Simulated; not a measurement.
# Au_Al (−2) in a 54-atom cell of AlN (F-43m), part 2 of 2

Wanted: the geometry of Au_Al at charge −2 in AlN (F-43m), and the states that it brings. We take a cell of 54 host atoms with 1 Al taken out and 1 Au put in.

Plane-wave PAW DFT, r2SCAN; relaxation and single points of a defect supercell at fixed charge in a uniform background.

So far: Starting point; Relaxation, r2SCAN.

## Step 2: Relaxation, r2SCAN (continued)

Level of this step: plane-wave PAW DFT, r2SCAN; relaxation of all atoms of a defect supercell at fixed charge in a uniform background; PAW set soft_1.

The steps of the relaxation:

```tsv
step	energy less that of the first step (eV)	largest force component (eV/Å)
1	0.0000	7.1118
2	-5.5226	2.7366
3	-6.9291	0.4797
4	-6.9981	0.2352
5	-7.0065	0.2191
6	-7.0271	0.0153
7	-7.0271	0.0153
```

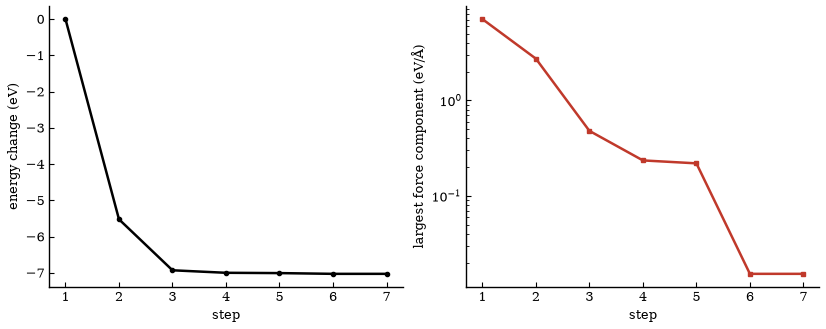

Energy and largest force along the relaxation.

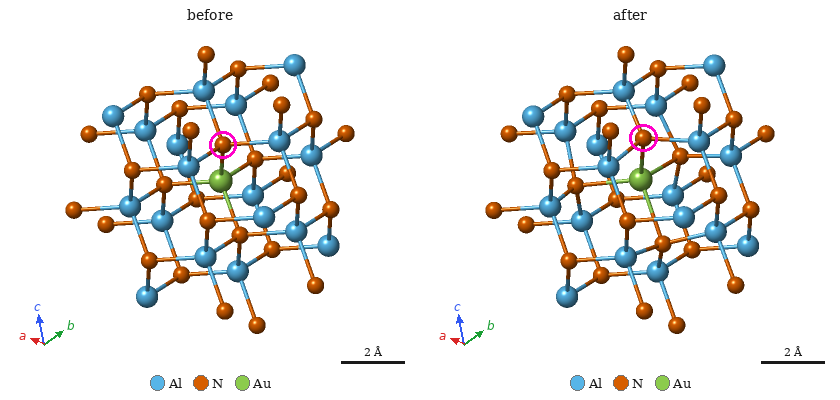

Before and after: the atoms that start within 5 Å of the centre. N36, which moves most, is ringed if it is among them.

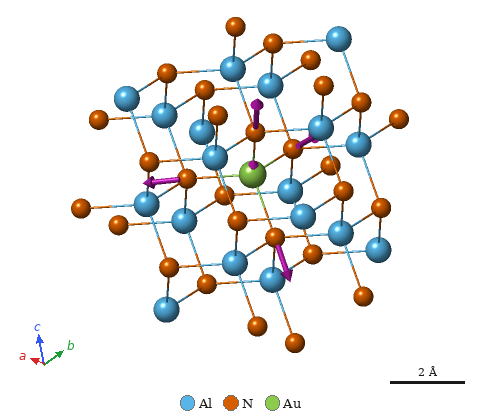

Displacements in the relaxation from the typed sites near the centre, exaggerated, the mean shift taken out; the longest in the cell stands for 0.36 Å.

The atoms that moved most (Å, from the sites as typed, ahead of the random displacement, the mean shift of all atoms taken out):

```tsv
atom	dx	dy	dz	length
N36	0.205	0.206	0.205	0.356
N18	0.158	-0.179	-0.178	0.298
N34	-0.179	-0.178	0.157	0.297
N30	-0.178	0.157	-0.178	0.297
Au35	0.050	0.049	0.050	0.086
N50	0.003	0.018	0.003	0.019
N20	0.018	0.003	0.003	0.019
N42	0.003	0.003	0.018	0.018
```

The largest force component ends at 0.0153 eV/Å, within the tolerance of 0.02 eV/Å. The energy fell by 7.03 eV, counted from the randomly displaced start.

Neighbours of Au35 at the end:

```tsv
atom	distance (Å)
N36	2.162
N34	2.219
N18	2.219
N30	2.220
Al23	3.016
Al31	3.017
Al53	3.018
Al21	3.079
Al5	3.079
Al13	3.080
Al51	3.081
Al47	3.081
Al25	3.081
```

## Step 3: Single point on the relaxed structure

The relaxed structure is kept and the sampling changed to a 2×2×2 shifted mesh. This run also reports how far each state near the gap is spread.

The sampling is now a 2×2×2 shifted mesh.

File qm2.point/input.yaml:

```yaml
crystal:
  checkpoint: "../qm2.relax.run"
  host: checkpoint
total_charge: -2
basis:
  ecutwfc: 500
  xc_grid: 2
hamiltonian:
  xc: r2scan
  pseudopotentials: { kind: paw, paw: { folder: soft_1 } }
kpoints:
  mp_grid: { grid: [2, 2, 2], shift: [0.5, 0.5, 0.5] }
scf:
  occupations: { method: fermi_dirac, width: 0.01 }
  max_iter: 100
output:
  forces: true
  eigenvalues: true
  charged_corrections:
    epsilon: 4.64
    static_epsilon: 8.51
    defect_position: [0.333333, 0.666667, 0.666667]
  eigenstates: { localisation: true }
  populations: true
checkpoint:
  read: "../qm2.relax.run"
  write: "../qm2.point.run"
  compress: false
  write_wavefunctions: false
  write_every: 100000
```

Command:

```
$ dft run input.yaml --threads 4 --pin off --max-ram 7536MiB --backend cpu --events-out ev --progress --plain --runs-dir out
```

Numbers of over 12 decimals in the logs are rounded to 6 here.

Output:

```text
[...]
crystal.checkpoint: the structure is that of <dir>, a `relax` run, at its step 7: its result, under r2scan at a charge of -2 e; 54 atoms read, 0 with a starting moment; crystal.structure_sha256 for this input is
[...]
Crystal: 54 atoms, lattice volume = 563.102 Å³
Basis set: ecut = 500 eV, 14331 PW (Γ), exchange–correlation on 144×144×144 points (8 copies of the dense FFT grid, shifted against one another)
Bands: 171, of which v1, the nominal top of the filled ones, is band 117 counted from 1 (116 counted from 0)
Symmetry: 1 space group operations
[...]
k-points: 4 of 8 (time reversal used)
[...]
SCF iter   7: F=-37666.505435 eV  HF=-37666.505435 eV  |F-HF|=2.94e-8  |Δ(HF+E_count)|=   3.73e-8  Δρ=3.06e-6  dr2=4.76e-8  dr2_τ=7.17e-9  ethr=4.27e-11  ⟨swp⟩=12.5  Hψ=2935  notcnv=0
SCF 1 converged in 7 iterations: F = -37666.505435 eV  dr2 = 4.76e-8
[...]
SCF converged after 7 iterations
Free energy (F): -37666.505435 eV
[...]
Internal energy: -37666.505435 eV  (E = F + TS)
E sigma→0 (E₀):  -37666.505435 eV
Fermi energy:    10.330996 eV
[...]
--- Forces (eV/Å), atoms counted from 1 ---
  atom   1  Al     0.04444303     0.04734037     0.04110352
  atom   2  N     -0.04357603    -0.04088803    -0.04429026
  [... 2 atoms left out ...]
  atom   5  Al     0.03804783     0.02175912     0.04793561
  [... 7 atoms left out ...]
  atom  13  Al     0.03934156     0.05636212     0.02155799
  [... 4 atoms left out ...]
  atom  18  N      0.01369430     0.09471221     0.09590977
  [... 2 atoms left out ...]
  atom  21  Al     0.05557737     0.02403192     0.04241923
  [... 3 atoms left out ...]
  atom  25  Al     0.05645009     0.04043373     0.02432447
  [... 4 atoms left out ...]
  atom  30  N      0.09324792     0.01055433     0.09504031
  [... 3 atoms left out ...]
  atom  34  N      0.09433027     0.09077130     0.01348157
  atom  35  Au    -0.11218286    -0.10900982    -0.11372696
  atom  36  N     -0.07386758    -0.07354264    -0.07156927
  [... 10 atoms left out ...]
  atom  47  Al     0.01798218     0.03884314     0.05036396
  [... 7 atoms left out ...]
  max |Σ_I F_I| component: 7.20e-3 eV/Å
--- Charged-cell corrections in eV (Makov–Payne, q = -2.000 e, ε = 4.640 of the electrons, 8.510 with the ions) ---
[...]
E_corr1          = +2.170906  (monopole, q²α_M/2εL)
  F Makov-Payne    = n/a  (the rows are of the electrons' constant alone; dft place-levels tells what screens the charge)
[...]
--- Band table (eV) ---
[...]
[... further k-points left out ...]
--- Löwdin populations: 54 sites ---
  site symbol       q [e]
     0     Al      1.9067
     1      N      6.0592
  [... 2 atoms left out ...]
     4     Al      1.9331
  [... 7 atoms left out ...]
    12     Al      1.9330
  [... 4 atoms left out ...]
    17      N      6.1034
  [... 2 atoms left out ...]
    20     Al      1.9331
  [... 3 atoms left out ...]
    24     Al      1.9329
  [... 4 atoms left out ...]
    29      N      6.1036
  [... 3 atoms left out ...]
    33      N      6.1035
    34     Au     18.1573
    35      N      6.0893
  [... 10 atoms left out ...]
    46     Al      1.9329
  [... 7 atoms left out ...]
  spilling = 0.008503 (of n_electrons = 234.000000)
```

Run time: 39 s. Hardware: 4 threads of Arm Neoverse V2, shared host; peak memory 2.6 GiB.

Reading the cycles: dr2 is the Hartree energy of the density residual (eV), the measure of convergence; HF is the Harris–Foulkes estimate of the energy, which meets the free energy F at convergence.

Under r2SCAN at a 2×2×2 shifted mesh the largest force component on this structure is 0.11 eV/Å, so it isn't at rest in these settings.

From eigenstates.tsv, first k-point; energies on the run's zero. The participation number counts the atoms that a state is spread over, of 54; bands count from 0.

```tsv
spin	band	energy (eV)	occupation	participation	largest share on	share
both	111	6.885	2.00	30.7	N24	0.06
both	112	7.346	2.00	5.4	Au35	0.39
both	113	7.347	2.00	5.4	Au35	0.39
both	114	8.765	2.00	5.2	Au35	0.35
both	115	9.020	2.00	5.8	Au35	0.30
both	116	9.021	2.00	5.8	Au35	0.30
both	117	12.067	0.00	42.6	Au35	0.07
both	118	12.266	0.00	49.7	N10	0.03
both	119	12.354	0.00	46.8	Al9	0.03
both	120	12.355	0.00	46.8	Al9	0.03
both	121	13.022	0.00	43.5	Al15	0.03
```

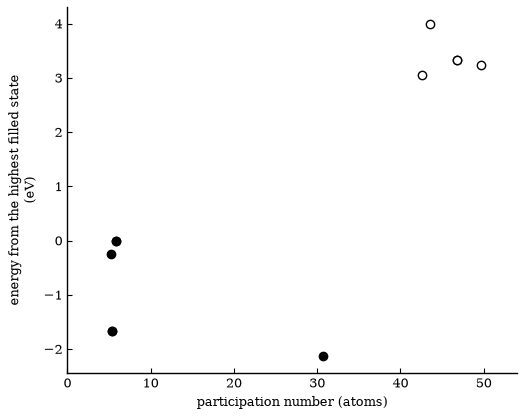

States next to the filling edge at the first k-point: energy against spread. Filled marks are occupied, open marks empty.

Under r2SCAN at the first k-point of a 2×2×2 shifted mesh, the highest filled state is spread over 6 of 54 atoms, and the lowest empty one, 3.05 eV above it, is spread over 43 of 54 atoms.

Löwdin populations of the atoms near the centre, and their excess over far atoms of the same element, which can also hold differences between inequivalent host sites (the log counts sites from 0):

```tsv
atom	distance from the centre (Å)	electrons	excess
Au35	0.09	18.157	-
N18	2.18	6.103	0.035
N30	2.19	6.104	0.036
N34	2.19	6.103	0.035
N36	2.25	6.089	0.021
Al13	3.07	1.933	0.025
Al5	3.08	1.933	0.025
Al25	3.08	1.933	0.025
```

From the caveats of place-levels on the r2SCAN run of this state at a 2×2×2 shifted mesh, each cut to its opening words:

- charge −2: it parts from the run that its charge is read beside by 2 carriers, of which the mean alone is read, by its potential at epsilon 4.64, taken for that of held [...]
- charge −2: its alignment with the host at atomic sites is doubtful: the mean over the far sites moves by +0.4358 eV from their farther parts to their nearer, more than [...]

## Step 4: What came out

```yaml
charge: −2
total_moment: none, the run has no spin polarisation
energy_gained_in_the_first_finished_relaxation_of_this_state_as_set_up: 7.03 eV, from the randomly displaced start
largest_displacement_from_the_ideal_sites: 0.36 Å
neighbours_of_au35: N 2.16, N 2.22, N 2.22, N 2.22, Al 3.02, Al 3.02, Al 3.02 Å
correction_by_place_levels_image_charge_and_alignment_r2scan: 0.16 eV
move_of_au35_off_its_site: 0.09 Å
highest_filled_state_at_the_first_k_point: spread over 6 of 54 atoms
lowest_empty_state_at_the_first_k_point: 3.05 eV above it, spread over 43 of 54 atoms
```

What this shows: At charge −2 the cell relaxes by 7.03 eV from its start (a figure that depends in part on that start) in its first finished relaxation; after the last one (r2SCAN) atoms stand up to 0.36 Å from the ideal sites; at the first k-point the highest filled state is spread over 6 of 54 atoms and the lowest empty one lies 3.05 eV above it. place-levels (r2SCAN) holds charge −2 at 0 μB, and puts (−1/−2) at 2.58 eV above the valence top, with a gap of 3.92 eV. The energy fell by 7.027 eV from the randomly displaced start; against the sites as typed, N36 ends farthest off, by 0.36 Å, once the mean shift is taken out. Against a neutral run at the same places, place-levels reads the difference in charge as narrow (1.18 Å where it is widest against the cell, wide from 1.31 Å); the carrier so read can be that of either run. What this leaves open: r2SCAN makes the gap too small and tends to spread out bound carriers; spin–orbit coupling, which can matter with heavy atoms, is left out; force components of up to 0.11 eV/Å remain in a run at the final settings.

[Logs are printed without paths, hosts, clocks, repeated set-up lines and the standing remarks that a program may print on its own settings, such as how far it seeks lower states.]

[Hosts, paths, dates, database ids (printed as entryN), source tags and the programs' standing remarks are cut or masked in the printed files.]

[A defect's name tells the site on which it was built; relaxed atoms can leave that site.]

[For some hosts the program warned that the k-mesh of the response run may be too coarse for force constants and the static dielectric constant; such warnings are not shown here.]
